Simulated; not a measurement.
# Structure of KZnF₃

KZnF₃, cubic, space group Pm3̄m (No. 221); a = 4.052 Å. This is the relaxed structure, by PBEsol.

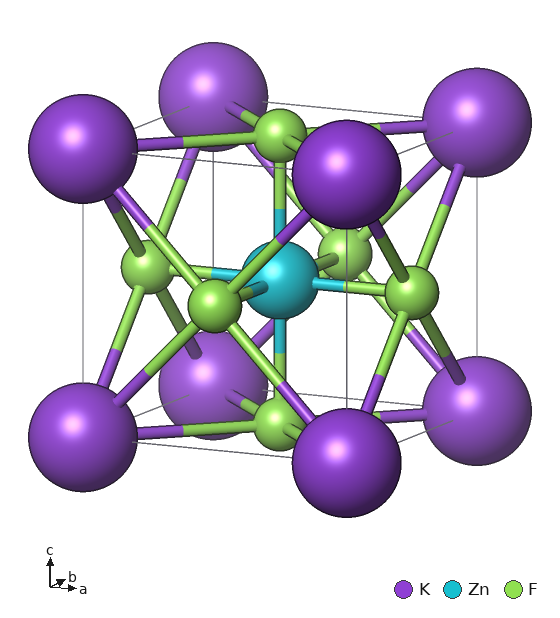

An atom on a face belongs half to this cell, one on an edge a quarter and one at a corner an eighth, since the neighbouring cells share it. That gives:

```
element        place  drawn  share of each  atoms
      K  at a corner      8            1/8      1
     Zn       inside      1              1      1
      F    on a face      6            1/2      3
```

So the cell holds 1 K, 1 Zn and 3 F, which is one formula unit of KZnF₃.

Its volume is 66.52 Å³ and the atoms in it weigh 161.47 u, so the density is 161.47 × 1.6605 / 66.52 = 4.03 g/cm³.

Measured cost: 3.9 s on 2 threads of Arm Neoverse V1, shared host (cell relaxation, PBEsol, KZnF3, 5 atoms, k-mesh 7×7×7, cutoff 420 eV).
